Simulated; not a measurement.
# Electron bands of ZnCl₂

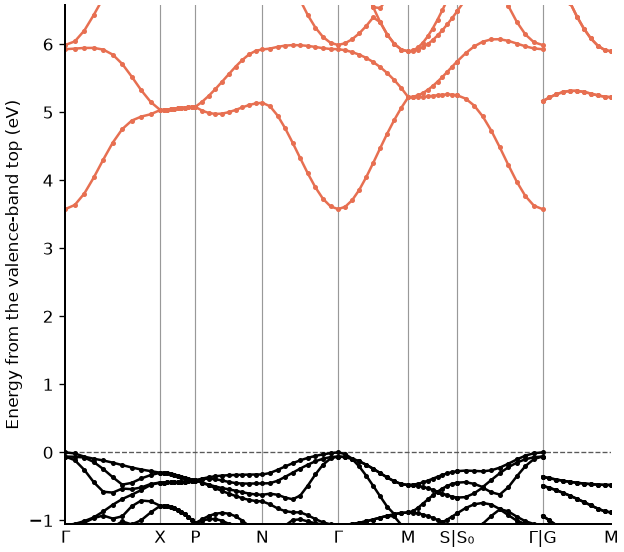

ZnCl₂ (space group I4̄2d, No. 122); a = 5.398 Å and c = 10.330 Å. The plot shows bands taken from an LDA calculation by the program (a plane-wave cutoff of 420 eV and 4 × 4 × 4 k-points). Dots are the computed points. Zero is the top of the valence band.

Both band edges lie at Γ on this path. The gap is 3.58 eV and direct on this path, to within 0.01 eV. Gaps from LDA tend to fall short of measured ones, often by a third or more.

| point | highest filled (eV) | lowest empty (eV) | difference (eV) |
| --- | --- | --- | --- |
| Γ | 0.00 | 3.58 | 3.58 |
| X | −0.30 | 5.03 | 5.33 |
| P | −0.41 | 5.08 | 5.49 |
| N | −0.32 | 5.14 | 5.46 |
| M | −0.48 | 5.22 | 5.70 |
| S | −0.28 | 5.25 | 5.53 |
| S₀ | −0.28 | 5.25 | 5.53 |
| G | −0.36 | 5.16 | 5.52 |

Measured cost: 20 s on 1 × NVIDIA H100 80GB HBM3 (shared by up to 6 runs) with 2 threads of AMD EPYC 7R13 (Zen 3), shared host (SCF and bands, LDA, ZnCl2, 6 atoms, k-mesh 4×4×4, cutoff 420 eV).
